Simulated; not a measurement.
**The substitutional impurity Li_B in BP (F-43m) at charge +1**

One charge state (+1) of a substitutional impurity in BP (F-43m), run in a cell of 54 host atoms with 1 B taken out and 1 Li put in.

Main program and level: unnamed code; plane-wave PAW DFT, r2SCAN; relaxation and single points of a defect supercell at fixed charge in a uniform background.

**1. Set-up**

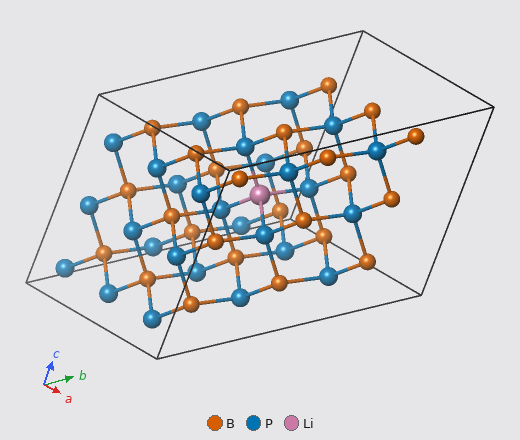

The cell as given, slightly off an axis (boron orange, phosphorus blue, lithium pink).

The cell holds 54 atoms: 26 B, 27 P and 1 Li. Cell: a = 9.623 Å, b = 9.623 Å, c = 9.623 Å, α = 60.0°, β = 60.0°, γ = 60.0°. It derives from BP (space group F-43m). Nearest the centre at fractional (0.667, 0.333, 0.667): Li47 at 0.00 Å, P22 at 1.96 Å, P40 at 1.96 Å, P24 at 1.96 Å, P28 at 1.96 Å, B41 at 3.21 Å, B35 at 3.21 Å, B29 at 3.21 Å. The cell carries charge +1.

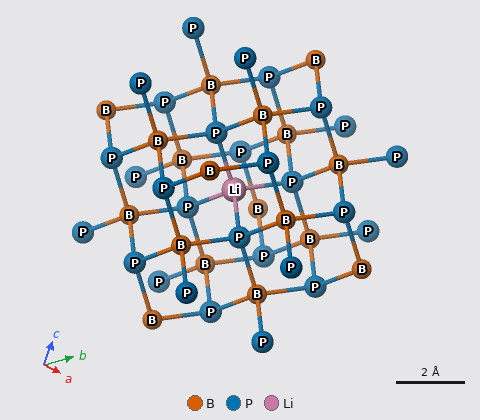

The atoms within 5 Å of the centre.

Screening for the image-charge correction: ε∞ = 9.31, ε0 = 9.42, computed on the host (DFPT, PBEsol, on the r2SCAN cell), and a cell off the functional's own equilibrium shifts the ionic part.

The cell's shortest repeat is 9.6 Å.

The total moment is held at 1 μB.

**2. Geometry, r2SCAN**

Each atom starts 0.05 Å or so off its site in a random direction: a symmetric start keeps its symmetry, and would miss off-centre moves and Jahn–Teller distortions. Forces are taken on a 2×2×2 shifted mesh. The cell holds 1 electron fewer than the neutral one, with a uniform background that keeps it neutral on the whole. The electron count is odd, so at least one spin is unpaired; this run locks the moment at 1 μB.

File qp1_M1.relax/input.yaml:

```yaml
crystal:
  lattice:
    - [0.0, 6.80455623, 6.80455623]
    - [6.80455623, 0.0, 6.80455623]
    - [6.80455623, 6.80455623, 0.0]
  atoms:
    - { symbol: B, position: [0.0, 0.0, 0.0] }
    - { symbol: P, position: [0.25, 0.25, 0.25] }
    - { symbol: B, position: [0.0, 0.0, 0.33333333] }
    - { symbol: P, position: [0.25, 0.25, 0.58333333] }
    - { symbol: B, position: [0.0, 0.0, 0.66666667] }
    - { symbol: P, position: [0.25, 0.25, 0.91666667] }
    - { symbol: B, position: [0.0, 0.33333333, 0.0] }
    - { symbol: P, position: [0.25, 0.58333333, 0.25] }
    - { symbol: B, position: [0.0, 0.33333333, 0.33333333] }
    - { symbol: P, position: [0.25, 0.58333333, 0.58333333] }
    - { symbol: B, position: [0.0, 0.33333333, 0.66666667] }
    - { symbol: P, position: [0.25, 0.58333333, 0.91666667] }
    - { symbol: B, position: [0.0, 0.66666667, 0.0] }
    - { symbol: P, position: [0.25, 0.91666667, 0.25] }
    - { symbol: B, position: [0.0, 0.66666667, 0.33333333] }
    - { symbol: P, position: [0.25, 0.91666667, 0.58333333] }
    - { symbol: B, position: [0.0, 0.66666667, 0.66666667] }
    - { symbol: P, position: [0.25, 0.91666667, 0.91666667] }
    - { symbol: B, position: [0.33333333, 0.0, 0.0] }
    - { symbol: P, position: [0.58333333, 0.25, 0.25] }
    - { symbol: B, position: [0.33333333, 0.0, 0.33333333] }
    - { symbol: P, position: [0.58333333, 0.25, 0.58333333] }
    - { symbol: B, position: [0.33333333, 0.0, 0.66666667] }
    - { symbol: P, position: [0.58333333, 0.25, 0.91666667] }
    - { symbol: B, position: [0.33333333, 0.33333333, 0.0] }
    - { symbol: P, position: [0.58333333, 0.58333333, 0.25] }
    - { symbol: B, position: [0.33333333, 0.33333333, 0.33333333] }
    - { symbol: P, position: [0.58333333, 0.58333333, 0.58333333] }
    - { symbol: B, position: [0.33333333, 0.33333333, 0.66666667] }
    - { symbol: P, position: [0.58333333, 0.58333333, 0.91666667] }
    - { symbol: B, position: [0.33333333, 0.66666667, 0.0] }
    - { symbol: P, position: [0.58333333, 0.91666667, 0.25] }
    - { symbol: B, position: [0.33333333, 0.66666667, 0.33333333] }
    - { symbol: P, position: [0.58333333, 0.91666667, 0.58333333] }
    - { symbol: B, position: [0.33333333, 0.66666667, 0.66666667] }
    - { symbol: P, position: [0.58333333, 0.91666667, 0.91666667] }
    - { symbol: B, position: [0.66666667, 0.0, 0.0] }
    - { symbol: P, position: [0.91666667, 0.25, 0.25] }
    - { symbol: B, position: [0.66666667, 0.0, 0.33333333] }
    - { symbol: P, position: [0.91666667, 0.25, 0.58333333] }
    - { symbol: B, position: [0.66666667, 0.0, 0.66666667] }
    - { symbol: P, position: [0.91666667, 0.25, 0.91666667] }
    - { symbol: B, position: [0.66666667, 0.33333333, 0.0] }
    - { symbol: P, position: [0.91666667, 0.58333333, 0.25] }
    - { symbol: B, position: [0.66666667, 0.33333333, 0.33333333] }
    - { symbol: P, position: [0.91666667, 0.58333333, 0.58333333] }
    - { symbol: Li, position: [0.66666667, 0.33333333, 0.66666667] }
    - { symbol: P, position: [0.91666667, 0.58333333, 0.91666667] }
    - { symbol: B, position: [0.66666667, 0.66666667, 0.0] }
    - { symbol: P, position: [0.91666667, 0.91666667, 0.25] }
    - { symbol: B, position: [0.66666667, 0.66666667, 0.33333333] }
    - { symbol: P, position: [0.91666667, 0.91666667, 0.58333333] }
    - { symbol: B, position: [0.66666667, 0.66666667, 0.66666667] }
    - { symbol: P, position: [0.91666667, 0.91666667, 0.91666667] }
  host:
    repeats: [3, 3, 3]
    atoms:
      - { symbol: B, position: [0.0, 0.0, 0.0] }
      - { symbol: P, position: [0.75, 0.75, 0.75] }
total_charge: 1
basis:
  ecutwfc: 500
  xc_grid: 2
hamiltonian:
  xc: r2scan
  pseudopotentials: { kind: paw, paw: { folder: soft_1 } }
kpoints:
  mp_grid: { grid: [2, 2, 2], shift: [0.5, 0.5, 0.5] }
magnetization:
  spin_polarized: true
  initial_magnetization: 1
  spin_locking: { lock_magnetization: hard }
scf:
  occupations: { method: fixed }
  max_iter: 60
output:
  forces: true
  charged_corrections:
    epsilon: 9.31
    static_epsilon: 9.42
    defect_position: [0.666667, 0.333333, 0.666667]
relax:
  f_tol: 0.02
  max_steps: 80
  random_displacement: { amplitude: 0.05, seed: 630 }
checkpoint:
  write: "../qp1_M1.relax.run"
  compress: false
  write_wavefunctions: true
  write_every: 100000
```

The run is started by

```console
dft run input.yaml --threads 4 --pin off --max-ram 7536MiB --backend cpu --events-out ev --progress --plain --runs-dir out
```

Numbers of over 12 decimals in the logs are rounded to 6 here.

The log of the run:

```text
[... repeated set-up lines and file paths are left out, and long positions are rounded to six places ...]
Warning: This run holds its total moment fixed (magnetization.spin_locking.lock_magnetization: hard) and mixes its density by anderson or broyden (scf.mixing.algorithm, typed or taken by auto). [...]
Engine: dft, aarch64-unknown-linux-gnu
Pseudopotentials: kind: paw
Pseudopotential: B, paw, valence charge 3, recommended cutoff 500 eV (meta_gga), soft_1/B.paw
Pseudopotential: P, paw, valence charge 5, recommended cutoff 500 eV (meta_gga), soft_1/P.paw
Pseudopotential: Li, paw, valence charge 3, recommended cutoff 500 eV (meta_gga), soft_1/Li.paw
Functional definition: r2SCAN
  parameter k0 = 0.174
  parameter k1 = 0.065
  parameter a1 = 4.9479
  exchange = r2scan_x(k0 = k0, k1 = k1, a1 = a1)
  correlation = r2scan_c
Crystal: 54 atoms, lattice volume = 630.129 Å³
Basis set: ecut = 500 eV, 16049 PW (Γ), exchange–correlation on 144×144×144 points (8 copies of the dense FFT grid, shifted against one another)
Bands: 162, of which v1, the nominal top of the filled ones, is band 108 counted from 1 (107 counted from 0)
Symmetry: 1 space group operations
k-points: 4 of 8 (time reversal used)
Non-local potential: B, projectors of the file, l = 0: 2, l = 1: 2, l = 2: 1
Non-local potential: P, projectors of the file, l = 0: 2, l = 1: 2, l = 2: 1
Non-local potential: Li, projectors of the file, l = 0: 3, l = 1: 2, l = 2: 1
PAW form: soft (Blöchl's): semilocal exchange-correlation on the pseudo side does not see the compensation charge
PAW frozen core: B, regenerated for the run's functional (the file was generated under x = pbe(κ = 0.804, μ = 0.219515), c = pbe(β = 0.066725))
PAW frozen core: P, regenerated for the run's functional (the file was generated under x = pbe(κ = 0.804, μ = 0.219515), c = pbe(β = 0.066725))
PAW one-centre angular grid: B, 302 points (default); XC on 223 of its mesh's 2233 points in the sphere
PAW one-centre angular grid: P, 302 points (default); XC on 160 Gauss nodes
PAW one-centre angular grid: Li, 302 points (default); XC on 295 of its mesh's 2161 points in the sphere
Initial density: superposition of atomic densities (chi_scale 0.1, normalization cell, long waves kept (reshape's long-wave potential 0.08 eV rms))
Starting moments: Σ|m| = 1 μB on 54 of 54 sites
Initial wavefunctions: pseudopotential atomic-orbital guess
Functional: x = r2scan, c = r2scan; τ floored in thin density (d = 2e-4 eV/Å³)
SCF iter   1: F=—  HF=-24811.411978 eV  |F-HF|=—  |Δ(HF+E_count)|=         —  Δρ=4.16e-2 (↑4.16e-2 ↓4.07e-2)  dr2=5.17e1  dr2_τ=1.28e0  dr2_m=3.44e-3  M=1.000 μB ∫|m|=1.001 μB  β_m=1.20  ethr=3.10e-3  ⟨swp⟩=5.0  Hψ=4895  notcnv=0  defer=408
preconditioner: auto → Resta (q_TF=auto, 2.281 Å⁻¹)  ε∞=4.4  [insulator: Δε(μ)=0.092 eV  Ē_g=11.633 eV  n_scr=136 (ndim 8)  ℏωp=21.6 eV  f_vac=0.000  ε∞_Penn≈4.4]
spin=Collinear: Resta preconditioning applied to the charge; magnetization (m = ρ↑ − ρ↓) channel mixes plain (no charge-response kernel on spin).
SCF iter   2: F=—  HF=-24804.706306 eV  |F-HF|=—  |Δ(HF+E_count)|=    6.71e0  Δρ=2.88e-2 (↑2.88e-2 ↓2.86e-2)  dr2=2.28e1  dr2_τ=4.35e-2  dr2_m=1.62e-3  M=1.000 μB ∫|m|=1.053 μB  β_m=1.20  ethr=3.10e-3  ⟨swp⟩=2.4  Hψ=2002  notcnv=0  defer=417  κ⁻¹=1.0e0(r=1)
SCF iter   3: F=—  HF=-24801.464257 eV  |F-HF|=—  |Δ(HF+E_count)|=    3.24e0  Δρ=1.08e-2 (↑1.04e-2 ↓1.08e-2)  dr2=2.84e0  dr2_τ=9.86e-3  dr2_m=1.81e-3  M=1.000 μB ∫|m|=1.117 μB  β_m=1.20  ethr=3.10e-3  ⟨swp⟩=3.0  Hψ=1823  notcnv=0  defer=416  κ⁻¹=5.0e-2(r=2)
SCF iter   4: F=—  HF=-24801.334359 eV  |F-HF|=—  |Δ(HF+E_count)|=   1.30e-1  Δρ=5.88e-3 (↑5.88e-3 ↓5.78e-3)  dr2=8.93e-1  dr2_τ=2.93e-3  dr2_m=3.50e-4  M=1.000 μB ∫|m|=1.081 μB  β_m=1.20  ethr=1.32e-3  ⟨swp⟩=2.0  Hψ=1381  notcnv=0  defer=420  κ⁻¹=2.0e-2(r=3)
SCF iter   5: F=—  HF=-24801.309027 eV  |F-HF|=—  |Δ(HF+E_count)|=   2.53e-2  Δρ=2.00e-3 (↑1.93e-3 ↓2.00e-3)  dr2=1.22e-1  dr2_τ=3.32e-4  dr2_m=2.46e-4  M=1.000 μB ∫|m|=1.056 μB  β_m=1.20  ethr=4.15e-4  ⟨swp⟩=3.0  Hψ=1641  notcnv=0  defer=420  κ⁻¹=1.3e-3(r=4)
SCF iter   6: F=—  HF=-24801.315130 eV  |F-HF|=—  |Δ(HF+E_count)|=   6.10e-3  Δρ=8.09e-4 (↑7.94e-4 ↓8.09e-4)  dr2=1.41e-2  dr2_τ=9.40e-5  dr2_m=1.59e-4  M=1.000 μB ∫|m|=1.060 μB  β_m=1.20  ethr=5.67e-5  ⟨swp⟩=3.1  Hψ=1840  notcnv=0  defer=420  κ⁻¹=1.9e-4(r=5)
SCF iter   7: F=—  HF=-24801.318721 eV  |F-HF|=—  |Δ(HF+E_count)|=   3.59e-3  Δρ=4.51e-4 (↑4.51e-4 ↓4.50e-4)  dr2=2.34e-3  dr2_τ=8.79e-5  dr2_m=1.97e-5  M=1.000 μB ∫|m|=1.059 μB  β_m=1.20  ethr=6.55e-6  ⟨swp⟩=3.4  Hψ=1845  notcnv=0  defer=420  κ⁻¹=4.6e-5(r=6)
SCF iter   8: F=—  HF=-24801.319580 eV  |F-HF|=—  |Δ(HF+E_count)|=   8.60e-4  Δρ=2.30e-4 (↑2.30e-4 ↓2.28e-4)  dr2=6.06e-4  dr2_τ=1.63e-5  dr2_m=6.43e-6  M=1.000 μB ∫|m|=1.060 μB  β_m=1.20  ethr=1.09e-6  ⟨swp⟩=2.9  Hψ=2085  notcnv=0  defer=420  κ⁻¹=1.3e-5(r=7)
SCF iter   9: F=—  HF=-24801.320023 eV  |F-HF|=—  |Δ(HF+E_count)|=   4.43e-4  Δρ=5.28e-5 (↑5.28e-5 ↓4.78e-5)  dr2=4.94e-5  dr2_τ=3.70e-7  dr2_m=2.88e-6  M=1.000 μB ∫|m|=1.061 μB  β_m=1.20  ethr=2.82e-7  ⟨swp⟩=2.9  Hψ=1879  notcnv=0  defer=420  κ⁻¹=3.0e-6(r=8)
SCF iter  10: F=—  HF=-24801.320052 eV  |F-HF|=—  |Δ(HF+E_count)|=   2.89e-5  Δρ=1.73e-5 (↑1.73e-5 ↓1.72e-5)  dr2=6.46e-6  dr2_τ=1.23e-7  dr2_m=1.12e-7  M=1.000 μB ∫|m|=1.060 μB  β_m=1.20  ethr=4.65e-9  ⟨swp⟩=5.0  Hψ=3920  notcnv=0  κ⁻¹=4.1e-7(r=8)
SCF iter  11: F=-24801.320050 eV  HF=-24801.320051 eV  |F-HF|=1.25e-6  |Δ(HF+E_count)|=   1.15e-6  Δρ=7.82e-6 (↑7.82e-6 ↓7.76e-6)  dr2=1.25e-6  dr2_τ=5.53e-8  dr2_m=1.52e-8  M=1.000 μB ∫|m|=1.060 μB  ethr=3.01e-9  ⟨swp⟩=4.0  Hψ=3267  notcnv=0
SCF 1 converged in 11 iterations: F = -24801.320050 eV  dr2 = 1.25e-6
  greatest PAW one-centre occupation: 1.000 electrons in one spin orbital (limit 2), on the Li atom at site 46 (counted from 0), in its partial waves of l = 0
relax step   1: F+E_penalty+E_count = -24801.32004960 eV  Δ(F+E_penalty+E_count) = +0.000e0 eV  max|allowed force component| = 2.705e0 eV/Å  Δτ_max = 0.0000 Å  (11 SCF iters, dr2 threshold 1.00e-5 eV, accepted)
[... the SCF cycles and remarks between the steps are left out from here to the last step ...]
relax step   2: F+E_penalty+E_count = -24803.54638839 eV  Δ(F+E_penalty+E_count) = -2.226e0 eV  max|allowed force component| = 1.559e0 eV/Å  Δτ_max = 0.1100 Å  (8 SCF iters, dr2 threshold 1.00e-4 eV, accepted)
relax step   3: F+E_penalty+E_count = -24804.29308041 eV  Δ(F+E_penalty+E_count) = -7.467e-1 eV  max|allowed force component| = 9.197e-1 eV/Å  Δτ_max = 0.2000 Å  (8 SCF iters, dr2 threshold 1.00e-4 eV, accepted)
[...]
SCF iter   3: F=—  HF=-24804.448714 eV  |F-HF|=—  |Δ(HF+E_count)|=   1.79e-4  Δρ=3.91e-5 (↑3.91e-5 ↓3.70e-5)  dr2=2.01e-5  dr2_τ=1.27e-7  dr2_m=1.53e-7  M=1.000 μB ∫|m|=1.102 μB  β_m=1.20  ethr=3.23e-8  ⟨swp⟩=2.1  Hψ=1769  notcnv=0  defer=418  κ⁻¹=1.9e-1(r=2)
SCF iter   4: F=—  HF=-24804.448727 eV  |F-HF|=—  |Δ(HF+E_count)|=   1.27e-5  Δρ=1.48e-5 (↑1.43e-5 ↓1.48e-5)  dr2=3.31e-6  dr2_τ=1.45e-8  dr2_m=1.38e-8  M=1.000 μB ∫|m|=1.102 μB  β_m=1.20  ethr=9.35e-9  ⟨swp⟩=2.6  Hψ=1774  notcnv=0  defer=418  κ⁻¹=1.5e-2(r=3)
SCF iter   5: F=—  HF=-24804.448728 eV  |F-HF|=—  |Δ(HF+E_count)|=   1.53e-6  Δρ=4.69e-6 (↑4.69e-6 ↓4.53e-6)  dr2=3.59e-7  dr2_τ=2.12e-9  dr2_m=1.07e-8  M=1.000 μB ∫|m|=1.102 μB  β_m=1.20  ethr=1.54e-9  ⟨swp⟩=2.5  Hψ=1772  notcnv=0  defer=418  κ⁻¹=2.5e-3(r=4)
SCF iter   6: F=—  HF=-24804.448728 eV  |F-HF|=—  |Δ(HF+E_count)|=   1.80e-7  Δρ=2.10e-6 (↑2.10e-6 ↓1.96e-6)  dr2=8.14e-8  dr2_τ=5.87e-10  dr2_m=3.90e-9  M=1.000 μB ∫|m|=1.102 μB  β_m=1.20  ethr=4.65e-11  ⟨swp⟩=5.0  Hψ=3581  notcnv=0  κ⁻¹=1.0e-3(r=5)
SCF iter   7: F=—  HF=-24804.448728 eV  |F-HF|=—  |Δ(HF+E_count)|=   5.54e-8  Δρ=9.51e-7 (↑9.51e-7 ↓8.44e-7)  dr2=1.54e-8  dr2_τ=9.18e-11  dr2_m=5.09e-10  M=1.000 μB ∫|m|=1.102 μB  β_m=1.20  ethr=3.79e-11  ⟨swp⟩=5.0  Hψ=3521  notcnv=0  κ⁻¹=9.7e-5(r=6)
SCF iter   8: F=-24804.448728 eV  HF=-24804.448728 eV  |F-HF|=9.39e-10  |Δ(HF+E_count)|=   1.08e-8  Δρ=4.60e-7 (↑4.60e-7 ↓4.22e-7)  dr2=4.22e-9  dr2_τ=2.24e-11  dr2_m=4.16e-11  M=1.000 μB ∫|m|=1.102 μB  ethr=7.14e-12  ⟨swp⟩=4.1  Hψ=3114  notcnv=0
SCF 8 converged in 8 iterations: F = -24804.448728 eV  dr2 = 4.22e-9
relax step   8: F+E_penalty+E_count = -24804.44872839 eV  Δ(F+E_penalty+E_count) = -1.263e-4 eV  max|allowed force component| = 6.785e-3 eV/Å  Δτ_max = 0.0080 Å  (8 SCF iters, accepted)
NSCF: frozen V_eff on 4 k-points
the band table was solved once a step of the walk had ended and its energy, with any forces and stress, was formed, with the checks that follow a solve (8212 applications of the Hamiltonian). They found nothing against the state; [...]
iter 1 solved again at ethr=1.97e-12 eV; its pass at ethr=3.10e-3 eV (dr2=4.23e-9 eV) is discarded
SCF iter   1: F=—  HF=-24804.448728 eV  |F-HF|=—  |Δ(HF+E_count)|=         —  Δρ=4.61e-7 (↑4.61e-7 ↓4.21e-7)  dr2=4.21e-9  dr2_τ=2.24e-11  dr2_m=4.23e-11  M=1.000 μB ∫|m|=1.102 μB  β_m=1.20  ethr=1.97e-12  ⟨swp⟩=2.0  Hψ=4424  notcnv=0
SCF iter   2: F=-24804.448728 eV  HF=-24804.448728 eV  |F-HF|=8.29e-10  |Δ(HF+E_count)|=  7.24e-10  Δρ=3.30e-7 (↑3.30e-7 ↓3.21e-7)  dr2=2.25e-9  dr2_τ=9.70e-12  dr2_m=3.62e-12  M=1.000 μB ∫|m|=1.102 μB  ethr=1.96e-12  ⟨swp⟩=2.1  Hψ=2189  notcnv=0
SCF 9 converged in 2 iterations: F = -24804.448728 eV  dr2 = 2.25e-9
NSCF: frozen V_eff on 4 k-points
the band table was solved once a step of the walk had ended and its energy, with any forces and stress, was formed, with the checks that follow a solve (4898 applications of the Hamiltonian). They found nothing against the state; [...]
SCF converged after 2 iterations
Stability not checked: this state was not tested for a lower state beside it, because the mixer in use, unlike msr1, does not test its closes by its own steps (another_mixer; see scf.mixing.algorithm and scf.lower_state_search)
Magnetization: 1.0000 μB (108.0000 up, 107.0000 down)
Absolute magnetization: 1.1041 μB (∫|ρ↑−ρ↓|, with the PAW one-centre terms)
Spin contamination: 0.0084 ħ² per cell (⟨S²⟩ above its minimum at these occupations)
Per-site moments (μB) at R_I (Å): [(0.000181576, 0.807758), (0.00478092, 0.807710), (-0.000420285, 0.808375), [... 51 left out ...]
Free energy (F): -24804.448728 eV
Harris-Foulkes:  -24804.448728 eV  (|F-HF|=8.29e-10)
Internal energy: -24804.448728 eV  (E = F + TS)
E sigma→0 (E₀):  -24804.448728 eV
Fermi energy:    9.420569 (↑ 9.460425, ↓ 9.235321) eV
--- Per-component energies (eV) ---
  E_band       = 416.321878
  E_kinetic    = 3216.719372
  E_local      = -1758.095505  (includes V_loc(G=0)·N_el)
  E_nonlocal   = 1023.821108
  E_hartree    = 498.975999
  E_xc         = -2708.350284
  E_vxc        = -2901.020879  (∫ρ·V_xc dr)
  E_paw        = -17377.539364  (= ΣΔE_a)
  E_vpaw       = -294.757818  (= ΣTr[D̂ρ^β])
  E_aug_tail   = 0.000143  (compensation charges beyond the density's cutoff)
  E_vtau       = 131.703457  (kinetic-family band-sum trace: ∫τ·v_τ [+ j·A + Jᵃ·Aᵃ] dr)
  E_ewald      = -7697.047960
  E_core_change = -2.932238  (= ΣΔE_core)
  E_smearing   = -0.000000  (= −TS)
  E_closure    = 0.000000  (closes the sum)
  E_deformation_potential = 16.290580  (in the stress; not in F)
  Σ components = -24804.448728   (vs F -24804.448728, Δ=0.00e0)
--- Forces (eV/Å), atoms counted from 1 ---
  atom   1  B     -0.00026364    -0.00017079     0.00110074
  atom   2  P     -0.00333980    -0.00158703     0.00215084
  [... 19 atoms left out ...]
  atom  22  P      0.00654737     0.00674287     0.00363512
  [... 1 atom left out ...]
  atom  24  P     -0.00374673    -0.00542343     0.00296840
  atom  25  B      0.00184841     0.00380815    -0.00214305
  [... 2 atoms left out ...]
  atom  28  P      0.00473918    -0.00342425     0.00304703
  atom  29  B     -0.00032018    -0.00009078    -0.00005223
  [... 5 atoms left out ...]
  atom  35  B     -0.00504467     0.00431071    -0.00236857
  [... 4 atoms left out ...]
  atom  40  P     -0.00302677     0.00335351     0.00134798
  atom  41  B     -0.00109449    -0.00123369    -0.00074498
  [... 3 atoms left out ...]
  atom  45  B     -0.00175614    -0.00254514    -0.00096592
  [... 1 atom left out ...]
  atom  47  Li    -0.00178723    -0.00231301    -0.00342027
  [... 7 atoms left out ...]
  max |Σ_I F_I| component: 4.03e-3 eV/Å
--- Charged-cell corrections in eV (Makov–Payne, q = +1.000 e, ε = 9.420) ---
  F (periodic)     = -24804.448728  (uncorrected; the corrections below are reported, never added to it)
  E_corr1          = +0.257494  (monopole, q²α_M/2εL)
  F Makov-Payne    = -24804.191234  (F + E_corr1; no measured alignment; for a localised charge, not one spread in a band: unchecked)
  no potential alignment in this run, which stands beside a crystal: run the host's input off dft write-host-input, and read the two finished runs by dft place-levels (neither reads a slab, a wire or a sheet, whose cell leaves a vacuum)
--- Band table (eV; the first three rows and the last of 8) ---
  k-point 0 ↑: bands = ["-37.0071", "-7.0129", "-6.0001", "-5.3844", [... 154 left out ...] "15.4047", "15.6800", "15.7134", "15.7211"]
  k-point 1 ↑: bands = ["-37.0071", "-6.6809", "-6.3317", "-5.9718", [... 154 left out ...] "15.5087", "15.5861", "15.7282", "15.7657"]
  [... further k-points left out ...]
--- Relaxed structure (8 steps of the walk, 8 accepted, 0 SCFs on fresh bases) ---
  F+E_penalty+E_count = -24804.44872839 eV   max|allowed force component| = 6.785e-3 eV/Å
  atoms:
    - { symbol: B, position: [-0.000116, 0.000328, 0.000445] }
    - { symbol: P, position: [0.250603, 0.249706, 0.251231] }
    [... 19 atoms left out ...]
    - { symbol: P, position: [0.572282, 0.238977, 0.572723] }
    [... 1 atom left out ...]
    - { symbol: P, position: [0.575957, 0.241681, 0.943385] }
    - { symbol: B, position: [0.331603, 0.334929, -0.000617] }
    [... 2 atoms left out ...]
    - { symbol: P, position: [0.575052, 0.610712, 0.575420] }
    - { symbol: B, position: [0.329395, 0.334297, 0.667480] }
    [... 5 atoms left out ...]
    - { symbol: B, position: [0.330744, 0.667585, 0.667840] }
    [... 4 atoms left out ...]
    - { symbol: P, position: [0.942129, 0.241995, 0.576613] }
    - { symbol: B, position: [0.666992, -0.003287, 0.667529] }
    [... 3 atoms left out ...]
    - { symbol: B, position: [0.666980, 0.334312, 0.329954] }
    [... 1 atom left out ...]
    - { symbol: Li, position: [0.660299, 0.333217, 0.662110] }
    [... 7 atoms left out ...]
```

The job ended after 8.8 min (4 threads of Arm Neoverse V1, shared host; peak memory 3.5 GiB; 34 min of CPU time).

(Part 1 of 2 ends here.)

[Logs are printed without paths, hosts, clocks, repeated set-up lines and the standing remarks that a program may print on its own settings, such as how far it seeks lower states.]

[Hosts, paths, dates, database ids (printed as entryN), source tags and the programs' standing remarks are cut or masked in the printed files.]

[A defect's name tells the site on which it was built; relaxed atoms can leave that site.]

[For some hosts the program warned that the k-mesh of the response run may be too coarse for force constants and the static dielectric constant; such warnings are not shown here.]
